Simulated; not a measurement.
# BH (SMILES [BH]), step by step

We compute a structure relaxation (singlet BH, wPBEh/cc-pVTZ), then the harmonic vibrations (singlet BH, wPBEh/cc-pVTZ), then the energy (singlet BH, CCSD(T)/def2-mTZVP), then the energy (doublet BH+, UCCSD(T)/def2-mTZVP), then a structure relaxation (doublet BH+, U-wPBEh/cc-pVTZ) of BH. 

Program for the calculation: unnamed code.

4 further runs of the same task are left out: 4 for a known fault of the program.

**Measured values to compare with.**

From Huber and Herzberg, Constants of Diatomic Molecules, for the gas: bond length 1.2324 Å; harmonic wavenumber 2366.9 cm⁻¹.

How close the calculation comes is told below.

## (1) The structure to begin with

BH: 2 atoms, total charge 0, spin state singlet. As SMILES, `[BH]`. All atoms were displaced at random from a relaxed shape. The run starts from this shape.

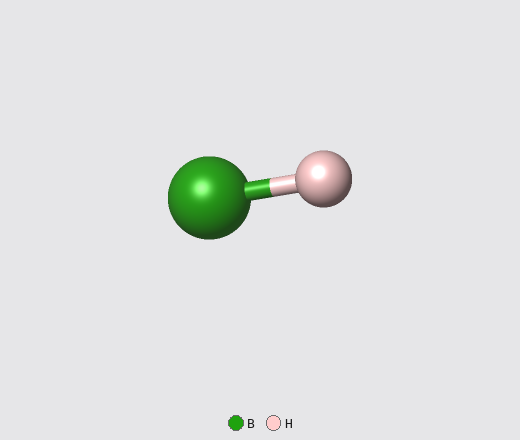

The structure, seen from a chosen angle (boron green, hydrogen pink).

## (2) A structure relaxation at wPBEh/cc-pVTZ (run 1)

File molecule.yaml:

```yaml
basis:
  gaussian:
    orbitals: cc-pVTZ
crystal:
  periodic: [false, false, false]
  atoms:
    - {symbol: B, position_ang: [-0.034415, -0.019639, 0.028562]}
    - {symbol: H, position_ang: [-0.035592, 0.039385, 1.307446]}
hamiltonian:
  xc: {name: wPBEh}
relax: {}
```

Run with:

```
$ dft run molecule.yaml --threads 1 --pin off --max-ram 2610MiB --events-out events.jsonl --progress --plain --runs-dir runs
```

Log (excerpt; [...] marks lines left out):

```text
Warning: RAYON_NUM_THREADS=1 ignored (pool sized by the plan → 1); use --threads N
[...]
Functional definition: wPBEh
  name "wPBEh"
[...]
272 factors; their error is unknown
25 factors; integrals over basis functions are off by at most 3.8e-5 eV
[...]
mean field -687.09702555 eV, -25.2503499577 hartree, gradient 7.9e-6 eV, S^2 0.000000; 0 other end points of the search recorded, 0 dependent functions left out
[...]
reference -687.09704966 eV, -25.2503508439 hartree; 3, 3 occupied and 41, 41 virtual orbitals, 272 factors
relax step   1: F+E_penalty+E_count = -687.09702555 eV  Δ(F+E_penalty+E_count) = +0.000e0 eV  max|allowed force component| = 6.644e-1 eV/Å  Δτ_max = 0.0000 Å  (23 SCF iters, accepted)
[...]
relax step   4: F+E_penalty+E_count = -687.11079095 eV  Δ(F+E_penalty+E_count) = -2.052e-6 eV  max|allowed force component| = 1.033e-2 eV/Å  Δτ_max = 0.0006 Å  (28 SCF iters, accepted)
[...]
relax step   5: F+E_penalty+E_count = -687.11079386 eV  Δ(F+E_penalty+E_count) = -2.911e-6 eV  max|allowed force component| = 3.865e-6 eV/Å  Δτ_max = 0.0003 Å  (29 SCF iters, accepted)
272 factors; their error is unknown
25 factors; integrals over basis functions are off by at most 3.8e-5 eV
[...]
mean field -687.11079386 eV, -25.2508559340 hartree, gradient 8.4e-6 eV, S^2 0.000000; 1 other end points of the search recorded, 0 dependent functions left out
[...]
reference -687.11081779 eV, -25.2508568133 hartree; 3, 3 occupied and 41, 41 virtual orbitals, 272 factors
Total energy: -687.11081779 eV, -25.2508568133 hartree
Atom 0 at    -0.034433    -0.018716     0.048554 Å, force     0.000000    -0.000000    -0.000004 eV/Å
Atom 1 at    -0.035574     0.038462     1.287454 Å, force    -0.000000     0.000000     0.000004 eV/Å
Dipole moment:    -0.000295     0.014789     0.320437 e Å
```

Run time: 1.4 s. Hardware: 1 thread of AMD EPYC 7B13 (Zen 3), shared host; peak memory 0.1 GiB.

Steps, from the record of the run:

| step | energy from the first frame kept (eV) | largest force (eV/Å) |
| --- | --- | --- |
| 1 | 0.0000 | 0.6651 |
| 2 | -0.0122 | 0.2343 |
| 3 | -0.0138 | 0.0135 |
| 4 | -0.0138 | 0.0103 |
| 5 | -0.0138 | 0.0000 |

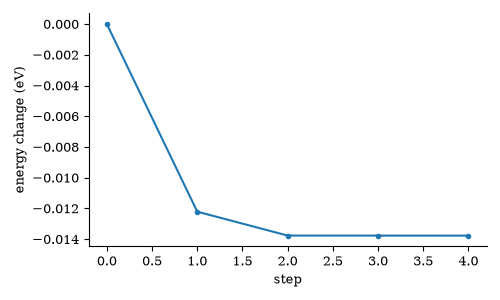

Energy along the run.

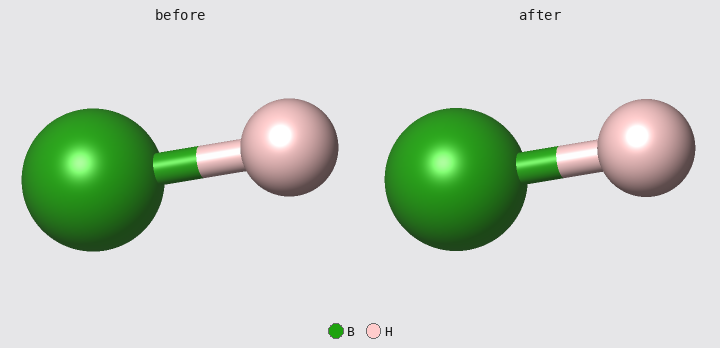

Before and after, at one scale.

After the run. Bond lengths: B1–H2 1.240 Å.

## (3) The harmonic vibrations at wPBEh/cc-pVTZ (run 2)

File job.yaml:

```yaml
basis:
  gaussian: {orbitals: cc-pVTZ}
crystal:
  periodic: [false, false, false]
  atoms:
    - symbol: B
      position_ang: [-0.034433, -0.018716, 0.048554]
    - symbol: H
      position_ang: [-0.035574, 0.038462, 1.287454]
total_charge: 0
hamiltonian: {xc: {name: wPBEh}}
phonons: {amplitude: 0.001, temperatures: {t_min: 100, t_max: 600, t_step: 100}}
```

Run with:

```
$ dft run job.yaml --threads 1 --pin off --max-ram 2610MiB --events-out events.jsonl --progress --plain --runs-dir runs
```

Log (excerpt; [...] marks lines left out):

```text
Warning: RAYON_NUM_THREADS=1 ignored (pool sized by the plan → 1); use --threads N
[... 2 set-up lines as earlier in the session ...]
[...]
272 factors; their error is unknown
25 factors; integrals over basis functions are off by at most 3.8e-5 eV
[...]
mean field -687.11079386 eV, -25.2508559340 hartree, gradient 5.8e-6 eV, S^2 0.000000; 0 other end points of the search recorded, 0 dependent functions left out
[...]
reference -687.11081779 eV, -25.2508568133 hartree; 3, 3 occupied and 41, 41 virtual orbitals, 272 factors
[...]
272 factors; their error is unknown
25 factors; integrals over basis functions are off by at most 3.8e-5 eV
[...]
mean field -687.11079386 eV, -25.2508559340 hartree, gradient 2.3e-6 eV, S^2 0.000000; 0 other end points of the search recorded, 0 dependent functions left out
[...]
reference -687.11081779 eV, -25.2508568133 hartree; 3, 3 occupied and 41, 41 virtual orbitals, 272 factors
[...]
25 factors; integrals over basis functions are off by at most 3.8e-5 eV
[...]
mean field -687.11078469 eV, -25.2508555969 hartree, gradient 2.3e-6 eV, S^2 0.000000; 0 other end points of the search recorded, 0 dependent functions left out
[...]
reference -687.11080862 eV, -25.2508564763 hartree; 3, 3 occupied and 41, 41 virtual orbitals, 272 factors
[...]
272 factors; their error is unknown
25 factors; integrals over basis functions are off by at most 3.8e-5 eV
mean field -687.11078465 eV, -25.2508555956 hartree, gradient 2.3e-6 eV, S^2 0.000000; 0 other end points of the search recorded, 0 dependent functions left out
[...]
reference -687.11080858 eV, -25.2508564747 hartree; 3, 3 occupied and 41, 41 virtual orbitals, 272 factors
Total energy: -687.11081779 eV, -25.2508568133 hartree
Atom 0 at    -0.034433    -0.018716     0.048554 Å, force    -0.000000     0.000000     0.000000 eV/Å
Atom 1 at    -0.035574     0.038462     1.287454 Å, force     0.000000    -0.000000    -0.000000 eV/Å
Dipole moment:    -0.000295     0.014789     0.320436 e Å
Vibrations: 2328.45 cm⁻¹, zero-point energy 0.144345 eV
```

Run time: 2.1 s. Hardware: 1 thread of AMD EPYC 7B13 (Zen 3), shared host.

## (4) A single-point energy at CCSD(T)/def2-mTZVP (run 3)

File input.yaml:

```yaml
crystal:
  periodic: [false, false, false]
  atoms:
    - {symbol: B, position_ang: [-0.034433, -0.018716, 0.048554]}
    - {symbol: H, position_ang: [-0.035574, 0.038462, 1.287454]}
basis:
  gaussian: {orbitals: def2-mTZVP}
correlation: {method: ccsd_t}
scf: {omitted_lower_state_checks: [cluster_reference]}
output: {orbitals: {seedname: orbitals}}
```

Run with:

```
$ dft run input.yaml --threads 1 --pin off --max-ram 2610MiB --events-out events.jsonl --progress --plain --runs-dir runs
```

Log (excerpt; [...] marks lines left out):

```text
Warning: RAYON_NUM_THREADS=1 ignored (pool sized by the plan → 1); use --threads N
Functional definition: HF
  name "HF"
[...]
210 factors; integrals over basis functions are off by at most 1.1e-3 eV
[...]
mean field -683.74215013 eV, -25.1270605603 hartree, gradient 1.8e-6 eV, S^2 0.000000; 0 other end points of the search recorded, 0 dependent functions left out; unrestricted orbitals would lower it
1 core orbitals not correlated: weight in the atoms' cores, before any rotation towards them, 1.000 or more for the frozen orbitals, at most 0.000 for the correlated occupied ones
reference -683.74215013 eV, -25.1270605603 hartree; 2, 2 occupied and 19, 19 virtual orbitals, 210 factors
second order -1.45756683 eV of doubles, -0.00000000 eV of singles
cycle   1  -1.82659753 eV  change   -3.7e-1 eV  update   6.4e-2
[...]
cycle  10  -2.10411119 eV  change    2.9e-6 eV  update   1.3e-6
perturbative correction -0.03859262 eV, -0.0014182528 hartree
Total energy: -685.88485395 eV, -25.2058034731 hartree
Checks for a lower state left out: cluster_reference
```

It took 0.16 s on 1 thread of AMD EPYC 7B13 (Zen 3), shared host.

## (5) The doublet cation: the energy at UCCSD(T)/def2-mTZVP (run 4)

File input.yaml:

```yaml
crystal:
  periodic: [false, false, false]
  atoms:
    - {symbol: B, position_ang: [-0.034433, -0.018716, 0.048554]}
    - {symbol: H, position_ang: [-0.035574, 0.038462, 1.287454]}
basis:
  gaussian:
    orbitals: def2-mTZVP
total_charge: 1
magnetization:
  spin_polarized: true
  initial_magnetization: 1
correlation:
  method: ccsd_t
scf:
  omitted_lower_state_checks: [cluster_reference]
```

Run with:

```
$ dft run input.yaml --threads 1 --pin off --max-ram 2610MiB --events-out events.jsonl --progress --plain --runs-dir runs
```

Log (excerpt; [...] marks lines left out):

```text
Warning: RAYON_NUM_THREADS=1 ignored (pool sized by the plan → 1); use --threads N
[... 2 set-up lines as earlier in the session ...]
[...]
210 factors; integrals over basis functions are off by at most 1.1e-3 eV
[...]
mean field -675.31010527 eV, -24.8171886271 hartree, gradient 1.4e-6 eV, S^2 0.756172; 0 other end points of the search recorded, 0 dependent functions left out
1 core orbitals not correlated: weight in the atoms' cores, before any rotation towards them, 1.000 or more for the frozen orbitals, at most 0.000 for the correlated occupied ones
reference -675.31010527 eV, -24.8171886271 hartree; 2, 1 occupied and 19, 20 virtual orbitals, 210 factors
second order -0.77531145 eV of doubles, -0.00000000 eV of singles
cycle   1  -0.97673810 eV  change   -2.0e-1 eV  update   4.0e-2
[...]
cycle   9  -1.12955783 eV  change    1.9e-6 eV  update   3.1e-6
perturbative correction -0.01549310 eV, -0.0005693608 hartree
Total energy: -676.45515619 eV, -24.8592684724 hartree
Checks for a lower state left out: cluster_reference
```

Wall time 0.24 s (1 thread of AMD EPYC 7B13 (Zen 3), shared host).

## (6) The doublet cation: a structure relaxation at U-wPBEh/cc-pVTZ (run 5)

File run.yaml:

```yaml
crystal:
  periodic: [false, false, false]
  atoms:
    - symbol: B
      position_ang: [-0.034433, -0.018716, 0.048554]
    - symbol: H
      position_ang: [-0.035574, 0.038462, 1.287454]
basis:
  gaussian:
    orbitals: cc-pVTZ
total_charge: 1
magnetization:
  spin_polarized: true
  initial_magnetization: 1
hamiltonian:
  xc: {name: wPBEh}
relax: {}
```

Run with:

```
$ dft run run.yaml --threads 1 --pin off --max-ram 2610MiB --events-out events.jsonl --progress --plain --runs-dir runs
```

Log (excerpt; [...] marks lines left out):

```text
Warning: RAYON_NUM_THREADS=1 ignored (pool sized by the plan → 1); use --threads N
[...]
[... 2 set-up lines as earlier in the session ...]
[...]
272 factors; their error is unknown
25 factors; integrals over basis functions are off by at most 3.8e-5 eV
[...]
mean field -677.58474533 eV, -24.9007801073 hartree, gradient 8.6e-5 eV, S^2 0.752727; 0 other end points of the search recorded, 0 dependent functions left out
[...]
reference -677.58477497 eV, -24.9007811968 hartree; 3, 2 occupied and 41, 42 virtual orbitals, 272 factors
relax step   1: F+E_penalty+E_count = -677.58474533 eV  Δ(F+E_penalty+E_count) = +0.000e0 eV  max|allowed force component| = 6.566e-1 eV/Å  Δτ_max = 0.0000 Å  (25 SCF iters, accepted)
[...]
relax step   3: F+E_penalty+E_count = -677.59591014 eV  Δ(F+E_penalty+E_count) = -1.059e-3 eV  max|allowed force component| = 1.125e-2 eV/Å  Δτ_max = 0.0052 Å  (30 SCF iters, accepted)
[...]
relax step   4: F+E_penalty+E_count = -677.59591292 eV  Δ(F+E_penalty+E_count) = -2.780e-6 eV  max|allowed force component| = 2.295e-3 eV/Å  Δτ_max = 0.0003 Å  (29 SCF iters, accepted)
272 factors; their error is unknown
25 factors; integrals over basis functions are off by at most 3.8e-5 eV
mean field -677.59591292 eV, -24.9011905087 hartree, gradient 1.9e-5 eV, S^2 0.752240; 1 other end points of the search recorded, 0 dependent functions left out
[...]
reference -677.59594243 eV, -24.9011915931 hartree; 3, 2 occupied and 41, 42 virtual orbitals, 272 factors
Total energy: -677.59594243 eV, -24.9011915931 hartree
Atom 0 at    -0.034448    -0.017958     0.064973 Å, force    -0.000002     0.000106     0.002295 eV/Å
Atom 1 at    -0.035559     0.037704     1.271035 Å, force     0.000002    -0.000106    -0.002295 eV/Å
Dipole moment:     0.000018    -0.000879    -0.019043 e Å
```

Run time: 2 s. Hardware: 1 thread of AMD EPYC 7B13 (Zen 3), shared host; peak memory 0.1 GiB.

The path in brief:

| step | energy from the first frame kept (eV) | largest force (eV/Å) |
| --- | --- | --- |
| 1 | 0.0000 | 0.6573 |
| 2 | -0.0101 | 0.2113 |
| 3 | -0.0112 | 0.0113 |
| 4 | -0.0112 | 0.0023 |

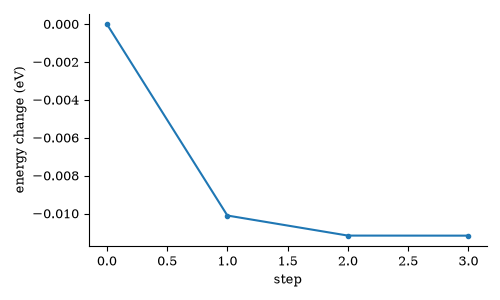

Energy along the run.

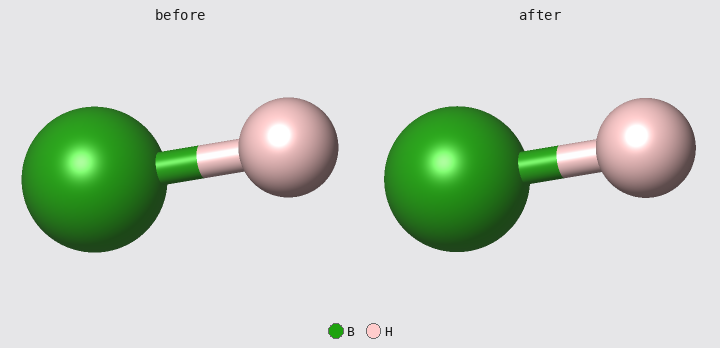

Before and after, at one scale.

After the run. Bond lengths: B1–H2 1.207 Å.

## (7) Results

| quantity | value |
| --- | --- |
| run 1, wPBEh/cc-pVTZ: total energy at the end | -25.25086 Eh |
| run 1, wPBEh/cc-pVTZ: dipole moment | 1.54 D |
| run 1, wPBEh/cc-pVTZ: bond length | 1.240 Å |
| run 2, wPBEh/cc-pVTZ: largest force on an atom | 0.000 eV/Å |
| run 2, wPBEh/cc-pVTZ: harmonic wavenumber | 2328 cm⁻¹ |
| run 2, wPBEh/cc-pVTZ: zero-point energy | 13.9 kJ/mol |
| run 3, CCSD(T)/def2-mTZVP: total energy | -25.20580 Eh |
| run 3, CCSD(T)/def2-mTZVP: HOMO energy (Hartree–Fock orbitals) | -9.45 eV |
| run 3, CCSD(T)/def2-mTZVP: LUMO energy (Hartree–Fock orbitals) | 1.19 eV |
| run 3, CCSD(T)/def2-mTZVP: HOMO–LUMO gap (Hartree–Fock orbitals) | 10.65 eV |
| run 3, CCSD(T)/def2-mTZVP: correlation energy (1 core orbital frozen) | -78.7 mEh |
| run 3, CCSD(T)/def2-mTZVP: (T) correction | -1.42 mEh |
| run 3, CCSD(T)/def2-mTZVP: T1 diagnostic | 0.015 |
| doublet cation, run 4: total energy | -24.85927 Eh |
| doublet cation, run 4: correlation energy (1 core orbital frozen) | -42.1 mEh |
| doublet cation, run 4: (T) correction | -0.57 mEh |
| doublet cation, run 4: ⟨S²⟩ of the reference determinant | 0.756 |
| doublet cation, run 4: T1 diagnostic | 0.021 |
| doublet cation, run 5: total energy at the end | -24.90119 Eh |
| doublet cation, run 5: bond length | 1.207 Å |
| doublet cation, run 5: ⟨S²⟩ | 0.752 |
| vertical ionisation energy (to the doublet cation), CCSD(T)/def2-mTZVP | 9.430 eV |
| adiabatic ionisation energy (to the doublet cation, no zero-point term), wPBEh/cc-pVTZ | 9.515 eV |

What this shows: At CCSD(T)/def2-mTZVP: the vertical ionisation energy comes to 9.43 eV (217 kcal/mol). At wPBEh/cc-pVTZ: the adiabatic ionisation energy (to the doublet cation, no zero-point term) is 9.51 eV (219 kcal/mol). The optimisation (run 1, wPBEh/cc-pVTZ) took 4 steps and changed the energy by -0.014 eV. The one mode (run 2, wPBEh/cc-pVTZ) is real, so the shape is a minimum at this level. At wPBEh/cc-pVTZ: The measured harmonic wavenumber is 2367 cm⁻¹ (Huber and Herzberg, Constants of Diatomic Molecules); the computed value is 38 cm⁻¹ (1.6 %) too low. The restricted solution (run 3, CCSD(T)/def2-mTZVP) is unstable to spin breaking: an unrestricted one lies lower.
